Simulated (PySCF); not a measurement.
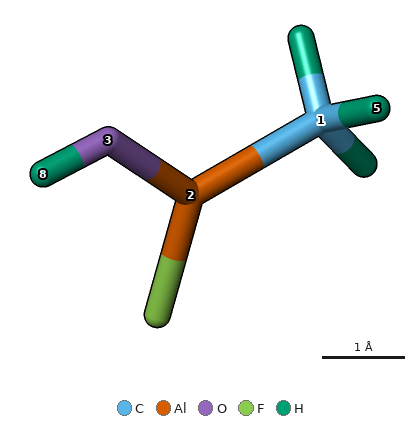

Figure 1. The structure as given in the input (stick view, seen at a tilt; atoms are numbered from 1 in the order of the input). Sticks mark near contacts.

# Single-point calculation, with input and output: CH$_{4}$AlFO

CH$_{4}$AlFO, SMILES [CH3][Al]([OH])[F], computed with RPA (PBE0)/cc-pVDZ, RKS (PySCF 2.14.0).

The geometry comes from this level: PBE0-D4/def2-TZVP.

## Input (calc.py)
```python
from pyscf import gto, dft
from pyscf.gw.rpa import RPA

mol = gto.Mole()
mol.atom = [
    ('C', (-0.540500, 1.137000, -0.105400)),
    ('Al', (0.133600, -0.668900, -0.198600)),
    ('O', (1.255200, -1.228300, 0.933600)),
    ('F', (-0.366000, -1.708800, -1.383300)),
    ('H', (0.272900, 1.859000, -0.220000)),
    ('H', (-0.998800, 1.329500, 0.868500)),
    ('H', (-1.283600, 1.335300, -0.879800)),
    ('H', (1.619500, -2.111800, 0.929100)),
]
mol.max_memory = 1860
mol.verbose = 4
mol.basis = 'cc-pvdz'
mol.build()

myscf = dft.RKS(mol)
myscf.xc = 'pbe0'
myscf.grids.level = 3
myscf.conv_tol = 1e-10
myscf.kernel()
if not myscf.converged:
    myscf = myscf.newton().run(myscf.mo_coeff, myscf.mo_occ)

rpa = RPA(myscf, frozen=8)
rpa.kernel()
e_exx = myscf.to_hf().energy_tot(myscf.make_rdm1())
etot = e_exx + rpa.e_corr
print('Final energy', etot)
```

Hardware: 1 thread of Arm Neoverse V1, 24 GiB of memory available, shared host.

Run as:
```bash
OMP_NUM_THREADS=1 python calc.py
```

## The program's output
```
PySCF version 2.14.0

[INPUT] num. atoms = 8
[INPUT] num. electrons = 40
[INPUT] charge = 0
[INPUT] spin (= nelec alpha-beta = 2S) = 0
[INPUT] symmetry False subgroup None
[INPUT] Mole.unit = angstrom
[INPUT] Symbol           X                Y                Z      unit          X                Y                Z       unit  Magmom
[INPUT]  1 C     -0.540500000000   1.137000000000  -0.105400000000 AA   -1.021396970327   2.148618603630  -0.199177133529 Bohr   0.0
[INPUT]  2 Al     0.133600000000  -0.668900000000  -0.198600000000 AA    0.252467410242  -1.264037804722  -0.375299608339 Bohr   0.0
[INPUT]  3 O      1.255200000000  -1.228300000000   0.933600000000 AA    2.371984231554  -2.321150598803   1.764248309894 Bohr   0.0
[INPUT]  4 F     -0.366000000000  -1.708800000000  -1.383300000000 AA   -0.691639761591  -3.229164001657  -2.614058148111 Bohr   0.0
[INPUT]  5 H      0.272900000000   1.859000000000  -0.220000000000 AA    0.515706259394   3.513000865566  -0.415739747404 Bohr   0.0
[INPUT]  6 H     -0.998800000000   1.329500000000   0.868500000000 AA   -1.887458453216   2.512390882609   1.641227139185 Bohr   0.0
[INPUT]  7 H     -1.283600000000   1.335300000000  -0.879800000000 AA   -2.425652453492   2.523351294132  -1.662581044392 Bohr   0.0
[INPUT]  8 H      1.619500000000  -2.111800000000   0.929100000000 AA    3.060411458733  -3.990723629856   1.755744542333 Bohr   0.0

nuclear repulsion = 157.193488459031
number of shells = 32
number of NR pGTOs = 147
number of NR cGTOs = 80
basis = cc-pvdz
ecp = {}

******** <class 'pyscf.dft.rks.RKS'> ********
method = RKS
initial guess = minao
damping factor = 0
level_shift factor = 0
DIIS = <class 'pyscf.scf.diis.CDIIS'>
diis_start_cycle = 1
diis_space = 8
diis_damp = 0
SCF conv_tol = 1e-10
SCF conv_tol_grad = None
SCF max_cycles = 50
direct_scf = True
direct_scf_tol = 1e-13
XC library pyscf.dft.libxc version 7.0.0
    S. Lehtola, C. Steigemann, M. J.T. Oliveira, and M. A.L. Marques.,  SoftwareX 7, 1–5 (2018)
XC functionals = pbe0
radial grids:
    Treutler-Ahlrichs [JCP 102, 346 (1995); DOI:10.1063/1.469408] (M4) radial grids

becke partition: Becke, JCP 88, 2547 (1988); DOI:10.1063/1.454033
pruning grids: <function nwchem_prune>
grids dens level: 3
symmetrized grids: False
atomic radii adjust function: <function treutler_atomic_radii_adjust>
small_rho_cutoff = 0
Set gradient conv threshold to 1e-05
Initial guess from minao.
tot grids = 100880
init E= -457.83339816643
  HOMO = -0.377569011808204  LUMO = -0.0723510753622993  gap/eV = 8.30540
cycle= 1 E= -457.624720245495  delta_E= 0.209  |g|= 0.976  |ddm|= 2.31
  HOMO = -0.170853727475544  LUMO = 0.0330310991877361  gap/eV = 5.54799
cycle= 2 E= -457.364691353271  delta_E= 0.26  |g|= 1.53  |ddm|= 1.47
  HOMO = -0.313254564866522  LUMO = 0.00308601287042798  gap/eV = 8.60807
cycle= 3 E= -457.801577573117  delta_E= -0.437  |g|= 0.122  |ddm|= 0.928
  HOMO = -0.331406653720967  LUMO = 0.000915386347689839  gap/eV = 9.04294
cycle= 4 E= -457.804651952851  delta_E= -0.00307  |g|= 0.0509  |ddm|= 0.118
  HOMO = -0.327264945331542  LUMO = 0.0022058469118722  gap/eV = 8.96536
cycle= 5 E= -457.805171734977  delta_E= -0.00052  |g|= 0.0107  |ddm|= 0.0335
  HOMO = -0.325943191236401  LUMO = 0.00267970261465678  gap/eV = 8.94228
cycle= 6 E= -457.805190451874  delta_E= -1.87e-05  |g|= 0.00388  |ddm|= 0.0088
  HOMO = -0.326146331224729  LUMO = 0.00265265534323955  gap/eV = 8.94708
cycle= 7 E= -457.805193514773  delta_E= -3.06e-06  |g|= 0.000469  |ddm|= 0.00264
  HOMO = -0.326141587880915  LUMO = 0.0026289894937479  gap/eV = 8.94630
cycle= 8 E= -457.805193562976  delta_E= -4.82e-08  |g|= 5.13e-05  |ddm|= 0.000429
  HOMO = -0.326137921638641  LUMO = 0.00263505208304204  gap/eV = 8.94637
cycle= 9 E= -457.805193563779  delta_E= -8.03e-10  |g|= 1.28e-05  |ddm|= 6.99e-05
  HOMO = -0.326139609143567  LUMO = 0.00263353518061749  gap/eV = 8.94637
cycle= 10 E= -457.805193563833  delta_E= -5.4e-11  |g|= 1.56e-06  |ddm|= 1.51e-05
  HOMO = -0.326139308515123  LUMO = 0.00263373406571032  gap/eV = 8.94637
```

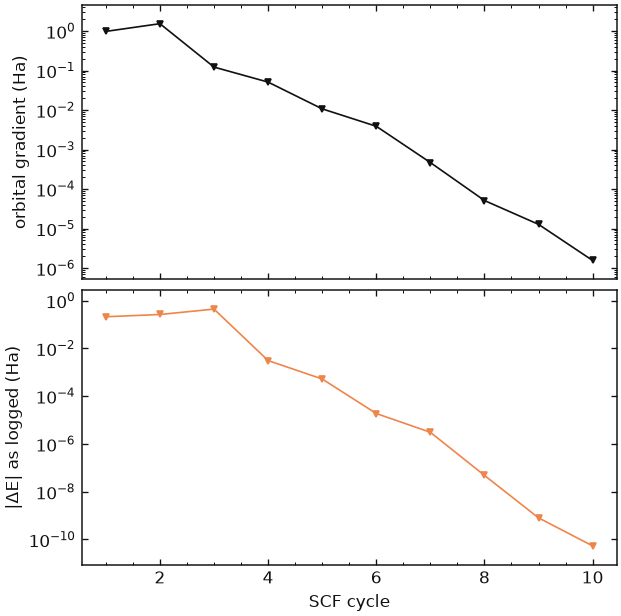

Figure 2. Convergence of the self-consistent field: orbital gradient and size of the energy change against the SCF cycle. The residual falls almost steadily, with no more than small rises.

```
Extra cycle  E= -457.805193563833  delta_E= 3.41e-13  |g|= 1.83e-06  |ddm|= 2.17e-06
converged SCF energy = -457.805193563833

******** <class 'pyscf.gw.rpa.RPA'> ********
method = RPA
nocc = 12  nmo = 72
frozen orbitals = 8
mem_avail = 1665.43  mem_blk = 0.05  auxlen = 300

******** <class 'pyscf.df.df.DF'> ********
auxbasis = auxmol.basis = {'O': 'cc-pvdz-ri', 'F': 'cc-pvdz-ri', 'Al': 'cc-pvdz-ri', 'H': 'cc-pvdz-ri', 'C': 'cc-pvdz-ri'}
Lowest orbital energy difference:  3.2877e-01
E(RPA) = -457.365050032549  E_corr = -0.821330631547783  E_hf = -456.543719401001
Final energy -457.3667325072438
```

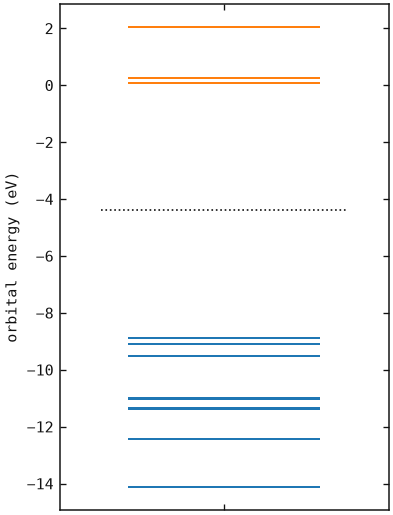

Figure 3. Orbital energies near the frontier (SCF reference); the dotted line parts filled from empty levels, and levels within 0.02 eV of each other stand side by side. Highest filled −8.87 eV, lowest empty 0.07 eV, 8.94 eV apart.

## Results in brief

| quantity | value |
| --- | --- |
| outcome | converged |
| total energy | −457.366733 hartree |
| SCF energy | −457.805194 hartree |
| correlation energy | −0.821331 hartree |
| basis functions | 80 |
| HOMO of the SCF reference | −8.87 eV |
| LUMO of the SCF reference | 0.07 eV |
| wall time | 8.1 s |
| peak memory | 0.37 GiB |
